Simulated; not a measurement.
## Geometry relaxation of Co4HNO4 (part 1 of 6)

The run: geometry relaxation of Co4HNO4 (slab, 10 atoms in the cell). Method and program: DFT PBE, scalar-relativistic, plane waves, PAW, spin-polarised.

The structure derives from an entry of the Crystallography Open Database. The input holds or restrains some coordinates. Forces given for the steps count only the free coordinates. It belongs to a series of runs on one base structure; here: NH put at a hollow O-O site.

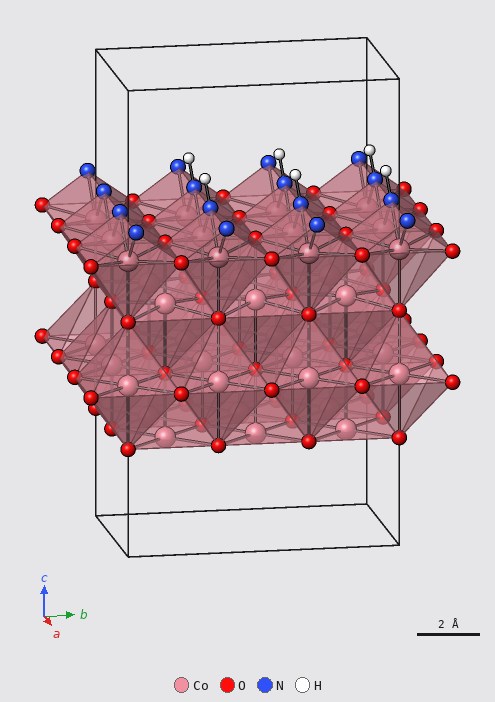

The input geometry (polyhedral view of the 2 × 3 repeat of the cell, with the vacuum cut short, seen slightly off an axis; polyhedra are completed across the faces of the cell). An atom can appear more than once, as a periodic image.

The input
```yaml
crystal:
  lattice:
    - [2.998104617, 0.0, 0.0]
    - [-0.0358981969, 2.9978896935, 0.0]
    - [0.0, 0.0, 26.3979028049]
  atoms:
    - { symbol: Co, position: [0.5, 0.5, 0.321995276], spin: 2.64 }
    - { symbol: O, position: [0.0, 0.0, 0.321995276], spin: 0.31 }
    - { symbol: Co, position: [0.0, 0.0, 0.4027832949], spin: 2.79 }
    - { symbol: O, position: [0.5, 0.5, 0.4027832949], spin: 0.39 }
    - { symbol: Co, position: [0.5, 0.5, 0.4912677967], spin: 2.71 }
    - { symbol: O, position: [0.0, 0.0, 0.4832000759], spin: 0.39 }
    - { symbol: Co, position: [0.0, 0.0, 0.5607347113], spin: 2.65 }
    - { symbol: O, position: [0.5, 0.5, 0.5689342844], spin: 0.35 }
    - { symbol: "N", position: [0.5, 0.0, 0.6098466253], spin: 2.0 }
    - { symbol: H, position: [0.5198423537, -0.0634523135, 0.6477284225] }
basis:
  ecutwfc: 420
kpoints:
  mp_grid: { grid: [10, 10, 1] }
hamiltonian:
  xc: pbe
scf:
  occupations: { method: gaussian, width: 0.1 }
output:
  forces: true
  eigenvalues: true
  populations: true
  write_density: true
  write_potential: true
  elf: true
  volumetric_format: npy
magnetization:
  spin_polarized: true
relax:
  adjacent_minimum: "off"
  f_tol: 0.03
  max_steps: 70
  constraints: [{ sites: [0, 1, 2, 3] }]
efield:
  axis: 3
  dipole_correction: true
  ramp_width: 0.04
```

Hardware: 4 threads of Arm Neoverse V1, 24 GiB of memory available, shared host.

Launched with:
```bash
dft run input.yaml --threads 4 --pin off --max-ram 10240MiB --backend cpu --events-out ev --progress --plain --runs-dir out
```

Output
```
Engine: dft, aarch64-unknown-linux-gnu
Pseudopotentials: kind: paw
Pseudopotential: Co, paw, valence charge 17, recommended cutoff 420 eV (normal), Co.paw
Pseudopotential: O, paw, valence charge 6, recommended cutoff 420 eV (normal), O.paw
Pseudopotential: N, paw, valence charge 5, recommended cutoff 420 eV (normal), N.paw
Pseudopotential: H, paw, valence charge 1, recommended cutoff 420 eV (normal), H.paw
Functional definition: PBE
  parameter kappa = 0.804
  parameter beta = 0.06672455060314922
  exchange = pbe_x(kappa = kappa, mu = beta*pi^2/3)
  correlation = pbe_c(beta = beta)
Crystal: 10 atoms, lattice volume = 237.264 Å³
Basis set: ecut = 420 eV, 4533 PW (Γ), exchange–correlation on 48×48×360 points (8 copies of the dense FFT grid, shifted against one another)
Bands: 68, of which v1, the nominal top of the filled ones, is band 49 counted from 1 (48 counted from 0)
Symmetry: 1 space group operations
k-points: 52 of 100 (time reversal used)
Non-local potential: Co, projectors of the file, l = 0: 3, l = 1: 2, l = 2: 3, l = 3: 1
Non-local potential: O, projectors of the file, l = 0: 2, l = 1: 2, l = 2: 1
Non-local potential: N, projectors of the file, l = 0: 2, l = 1: 2, l = 2: 1
Non-local potential: H, projectors of the file, l = 0: 2, l = 1: 1
PAW form: soft (Blöchl's): semilocal exchange-correlation on the pseudo side does not see the compensation charge
PAW one-centre angular grid: Co, 590 points (default); XC on 64 Gauss nodes
PAW one-centre angular grid: O, 110 points (default); XC on 64 Gauss nodes
PAW one-centre angular grid: N, 110 points (default); XC on 64 Gauss nodes
PAW one-centre angular grid: H, 110 points (default); XC on 64 Gauss nodes
Initial density: superposition of atomic densities (neutral atoms: chi_scale 0, normalization atom)
Starting moments: Σ|m| = 14.23 μB on 9 of 10 sites
Initial wavefunctions: pseudopotential atomic-orbital guess
Functional: x = pbe(κ = 0.804, μ = 0.2195149727645171), c = pbe(β = 0.06672455060314922)
SCF iter   1: F=—  HF=-23149.151672 eV  |F-HF|=—  |Δ(HF+E_count)|=         —  Δρ=3.71e-2 (↑2.98e-2 ↓3.71e-2)  dr2=4.92e0  dr2_m=1.20e0  M=12.365 μB ∫|m|=12.391 μB  β_m=1.00  ethr=3.10e-3  p=0.000 e·Å  D=3.08e-6 V/Å  ΔV_dip=-0.00 eV  dr2_dipole=5.08e-2  V_vac-E_F(+/−)=5.49/5.49 eV  ⟨swp⟩=9.0  Hψ=33064  notcnv=0  defer=69
Mixer restart at iter 1: flushing history
efield: sawtooth ramp at fractional position 0.9649 (placed from the atoms, in the widest stretch of the axis that holds none; the zero of the levels goes with the place), width 0.0400; the density the first Hamiltonian is built on has a dipole p = 0.000 e·Å; the dipole correction subtracts the counter field D = 3.08e-6 V/Å, which shifts the + side's vacuum level by -0.00 eV against the − side's; the planar-averaged density in the ramp window peaks in size at 7.9e-6 e/Å³
preconditioner: auto → LDOS  [metal: Δε(μ)=0.004 eV  Ē_g=11.142 eV  σ=0.100 eV  W_gap=0.02  n_scr=54 (ndim 8)  ℏωp=19.6 eV  f_vac=0.585  D(μ)=15.19/eV (n_scr^D=176)]
spin=Collinear: LDOS preconditioning applied to the charge; magnetization (m = ρ↑ − ρ↓) channel mixes plain (no charge-response kernel on spin).
SCF iter   2: F=—  HF=-23156.183083 eV  |F-HF|=—  |Δ(HF+E_count)|=    7.03e0  Δρ=1.86e-2 (↑1.73e-2 ↓1.86e-2)  dr2=2.26e0  dr2_m=1.10e-1  M=11.834 μB ∫|m|=11.917 μB  β_m=0.41  ethr=3.10e-3  p=0.008 e·Å  D=5.98e-3 V/Å  ΔV_dip=-0.16 eV  dr2_dipole=9.07e-2  V_vac-E_F(+/−)=4.82/4.98 eV  ⟨swp⟩=2.5  Hψ=12513  notcnv=0  defer=800
density mixer auto → msr1: a metal under ldos (density of states about μ 3.03 of a free-electron gas's, 54 screened modes)
SCF iter   3: F=—  HF=-23161.780385 eV  |F-HF|=—  |Δ(HF+E_count)|=    5.60e0  Δρ=1.52e-2 (↑1.52e-2 ↓1.08e-2)  dr2=7.67e-1  dr2_m=2.29e-1  M=11.235 μB ∫|m|=11.401 μB  β_m=0.70  ethr=2.31e-3  p=0.025 e·Å  D=1.94e-2 V/Å  ΔV_dip=-0.51 eV  dr2_dipole=1.46e-1  V_vac-E_F(+/−)=3.90/4.41 eV  ⟨swp⟩=2.9  Hψ=11790  notcnv=0  defer=804
SCF iter   4: F=—  HF=-23163.363388 eV  |F-HF|=—  |Δ(HF+E_count)|=    1.58e0  Δρ=7.51e-3 (↑7.51e-3 ↓5.22e-3)  dr2=5.69e-2  dr2_m=6.84e-2  M=10.906 μB ∫|m|=11.054 μB  β_m=0.85  ethr=7.83e-4  p=0.039 e·Å  D=2.97e-2 V/Å  ΔV_dip=-0.78 eV  dr2_dipole=6.68e-3  V_vac-E_F(+/−)=3.19/3.97 eV  ⟨swp⟩=2.8  Hψ=12749  notcnv=0  defer=807
SCF iter   5: F=—  HF=-23163.530614 eV  |F-HF|=—  |Δ(HF+E_count)|=         —  Δρ=1.49e-2 (↑1.22e-2 ↓1.49e-2)  dr2=1.38e-1  dr2_m=3.67e-1  M=10.069 μB ∫|m|=10.511 μB  β_m=0.85  ethr=5.80e-5  p=0.050 e·Å  D=3.82e-2 V/Å  ΔV_dip=-1.01 eV  dr2_dipole=2.13e-2  V_vac-E_F(+/−)=2.95/3.96 eV  ⟨swp⟩=2.0  Hψ=13214  notcnv=0  defer=803
SCF iter   6: F=—  HF=-23163.525828 eV  |F-HF|=—  |Δ(HF+E_count)|=   4.79e-3  Δρ=6.81e-3 (↑6.49e-3 ↓6.81e-3)  dr2=4.34e-2  dr2_m=8.81e-2  M=9.771 μB ∫|m|=10.465 μB  β_m=0.93  ethr=5.80e-5  p=0.057 e·Å  D=4.36e-2 V/Å  ΔV_dip=-1.15 eV  dr2_dipole=1.12e-2  V_vac-E_F(+/−)=2.73/3.88 eV  ⟨swp⟩=2.0  Hψ=12149  notcnv=0  defer=806
SCF iter   7: F=—  HF=-23163.538760 eV  |F-HF|=—  |Δ(HF+E_count)|=   1.29e-2  Δρ=3.25e-3 (↑1.85e-3 ↓3.25e-3)  dr2=3.13e-2  dr2_m=5.88e-3  M=9.618 μB ∫|m|=10.479 μB  β_m=0.90  ethr=4.42e-5  p=0.062 e·Å  D=4.73e-2 V/Å  ΔV_dip=-1.25 eV  dr2_dipole=3.99e-3  V_vac-E_F(+/−)=2.66/3.91 eV  ⟨swp⟩=2.2  Hψ=13336  notcnv=0  defer=834
SCF iter   8: F=—  HF=-23163.536627 eV  |F-HF|=—  |Δ(HF+E_count)|=   2.13e-3  Δρ=1.68e-3 (↑9.24e-4 ↓1.68e-3)  dr2=7.71e-3  dr2_m=1.49e-3  M=9.609 μB ∫|m|=10.491 μB  β_m=0.95  ethr=3.19e-5  p=0.061 e·Å  D=4.67e-2 V/Å  ΔV_dip=-1.23 eV  dr2_dipole=5.57e-4  V_vac-E_F(+/−)=2.67/3.90 eV  ⟨swp⟩=2.0  Hψ=13044  notcnv=0  defer=830
SCF iter   9: F=—  HF=-23163.536400 eV  |F-HF|=—  |Δ(HF+E_count)|=   2.27e-4  Δρ=9.45e-4 (↑4.74e-4 ↓9.45e-4)  dr2=2.12e-3  dr2_m=3.68e-4  M=9.613 μB ∫|m|=10.487 μB  β_m=0.90  ethr=7.87e-6  p=0.060 e·Å  D=4.60e-2 V/Å  ΔV_dip=-1.21 eV  dr2_dipole=1.10e-4  V_vac-E_F(+/−)=2.68/3.89 eV  ⟨swp⟩=2.1  Hψ=12876  notcnv=0  defer=832
SCF iter  10: F=—  HF=-23163.536379 eV  |F-HF|=—  |Δ(HF+E_count)|=   2.13e-5  Δρ=5.95e-4 (↑2.57e-4 ↓5.95e-4)  dr2=4.99e-4  dr2_m=1.80e-4  M=9.605 μB ∫|m|=10.478 μB  β_m=0.95  ethr=2.17e-6  p=0.061 e·Å  D=4.66e-2 V/Å  ΔV_dip=-1.23 eV  dr2_dipole=1.68e-5  V_vac-E_F(+/−)=2.68/3.91 eV  ⟨swp⟩=2.1  Hψ=12659  notcnv=0  defer=832
SCF iter  11: F=—  HF=-23163.536537 eV  |F-HF|=—  |Δ(HF+E_count)|=   1.58e-4  Δρ=3.85e-4 (↑1.04e-4 ↓3.85e-4)  dr2=8.62e-5  dr2_m=9.37e-5  M=9.603 μB ∫|m|=10.478 μB  β_m=0.98  ethr=5.09e-7  p=0.061 e·Å  D=4.66e-2 V/Å  ΔV_dip=-1.23 eV  dr2_dipole=2.70e-7  V_vac-E_F(+/−)=2.68/3.91 eV  ⟨swp⟩=2.5  Hψ=12850  notcnv=0  defer=832
SCF iter  12: F=—  HF=-23163.536733 eV  |F-HF|=—  |Δ(HF+E_count)|=   1.96e-4  Δρ=3.21e-4 (↑6.44e-5 ↓3.21e-4)  dr2=5.86e-5  dr2_m=5.93e-5  M=9.604 μB ∫|m|=10.476 μB  β_m=0.60  ethr=8.79e-8  p=0.061 e·Å  D=4.66e-2 V/Å  ΔV_dip=-1.23 eV  dr2_dipole=4.04e-7  V_vac-E_F(+/−)=2.68/3.91 eV  ⟨swp⟩=2.1  Hψ=12479  notcnv=0  defer=833
SCF iter  13: F=—  HF=-23163.537066 eV  |F-HF|=—  |Δ(HF+E_count)|=   3.33e-4  Δρ=2.36e-4 (↑6.02e-5 ↓2.36e-4)  dr2=2.85e-5  dr2_m=3.95e-5  M=9.604 μB ∫|m|=10.473 μB  β_m=0.90  ethr=5.98e-8  p=0.061 e·Å  D=4.66e-2 V/Å  ΔV_dip=-1.23 eV  dr2_dipole=6.86e-8  V_vac-E_F(+/−)=2.68/3.91 eV  ⟨swp⟩=2.5  Hψ=12660  notcnv=0  defer=835
SCF iter  14: F=—  HF=-23163.537242 eV  |F-HF|=—  |Δ(HF+E_count)|=   1.77e-4  Δρ=1.32e-4 (↑4.34e-5 ↓1.32e-4)  dr2=1.86e-5  dr2_m=1.07e-5  M=9.600 μB ∫|m|=10.471 μB  β_m=0.95  ethr=2.90e-8  p=0.061 e·Å  D=4.67e-2 V/Å  ΔV_dip=-1.23 eV  dr2_dipole=1.42e-6  V_vac-E_F(+/−)=2.68/3.91 eV  ⟨swp⟩=3.0  Hψ=16021  notcnv=0  defer=836
SCF iter  15: F=—  HF=-23163.537256 eV  |F-HF|=—  |Δ(HF+E_count)|=   1.37e-5  Δρ=8.51e-5 (↑4.36e-5 ↓8.51e-5)  dr2=5.35e-6  dr2_m=5.39e-6  M=9.601 μB ∫|m|=10.472 μB  β_m=0.97  ethr=1.90e-8  p=0.061 e·Å  D=4.66e-2 V/Å  ΔV_dip=-1.23 eV  dr2_dipole=4.60e-8  V_vac-E_F(+/−)=2.68/3.91 eV  ⟨swp⟩=2.0  Hψ=12520  notcnv=0  defer=834
SCF iter  16: F=—  HF=-23163.537271 eV  |F-HF|=—  |Δ(HF+E_count)|=   1.44e-5  Δρ=1.33e-4 (↑1.76e-5 ↓1.33e-4)  dr2=3.99e-5  dr2_m=9.17e-6  M=9.600 μB ∫|m|=10.472 μB  β_m=0.99  ethr=5.46e-9  p=0.061 e·Å  D=4.67e-2 V/Å  ΔV_dip=-1.23 eV  dr2_dipole=8.22e-7  V_vac-E_F(+/−)=2.68/3.91 eV  ⟨swp⟩=2.0  Hψ=12245  notcnv=0  defer=832
SCF iter  17: F=—  HF=-23163.537287 eV  |F-HF|=—  |Δ(HF+E_count)|=   1.69e-5  Δρ=1.27e-4 (↑2.04e-5 ↓1.27e-4)  dr2=3.76e-5  dr2_m=7.85e-6  M=9.601 μB ∫|m|=10.473 μB  β_m=0.99  ethr=5.46e-9  p=0.061 e·Å  D=4.67e-2 V/Å  ΔV_dip=-1.23 eV  dr2_dipole=5.27e-6  V_vac-E_F(+/−)=2.68/3.91 eV  ⟨swp⟩=2.0  Hψ=12208  notcnv=0  defer=833
SCF iter  18: F=—  HF=-23163.537296 eV  |F-HF|=—  |Δ(HF+E_count)|=   8.33e-6  Δρ=1.13e-4 (↑1.28e-5 ↓1.13e-4)  dr2=1.70e-5  dr2_m=6.75e-6  M=9.601 μB ∫|m|=10.473 μB  β_m=1.00  ethr=5.46e-9  p=0.061 e·Å  D=4.67e-2 V/Å  ΔV_dip=-1.23 eV  dr2_dipole=1.47e-6  V_vac-E_F(+/−)=2.68/3.91 eV  ⟨swp⟩=21.2  Hψ=69711  notcnv=0
SCF iter  19: F=-23163.537312 eV  HF=-23163.537308 eV  |F-HF|=4.44e-6  |Δ(HF+E_count)|=   1.20e-5  Δρ=9.95e-5 (↑6.39e-6 ↓9.95e-5)  dr2=4.16e-6  dr2_m=5.62e-6  M=9.601 μB ∫|m|=10.473 μB  ethr=5.46e-9  p=0.061 e·Å  D=4.67e-2 V/Å  ΔV_dip=-1.23 eV  dr2_dipole=7.33e-11  V_vac-E_F(+/−)=2.68/3.91 eV  ⟨swp⟩=15.2  Hψ=56525  notcnv=0
SCF 1 converged in 19 iterations: F = -23163.537312 eV  dr2 = 4.16e-6
  greatest PAW one-centre occupation: 1.004 electrons in one spin orbital (limit 2), on the Co atom at site 4 (counted from 0), in its partial waves of l = 1
relax step   1: F+E_penalty+E_count = -23163.53731222 eV  Δ(F+E_penalty+E_count) = +0.000e0 eV  max|allowed force component| = 2.301e0 eV/Å  Δτ_max = 0.0000 Å  (19 SCF iters, dr2 threshold 2.25e-5 eV, accepted)
Initial density: handed on by an earlier stage of this run
Starting moments: Σ|m| = 14.23 μB on 9 of 10 sites; this step starts from the density that it was given
Initial wavefunctions: those handed on with the density
iter 1 solved again at ethr=3.12e-4 eV; its pass at ethr=3.10e-3 eV (dr2=3.05e-1 eV) is discarded
```

Cost: the PBE relaxation behind this (10 atoms in its input) took 78 min on 4 threads of Arm Neoverse V1. The machine was shared, and the program was a development build.
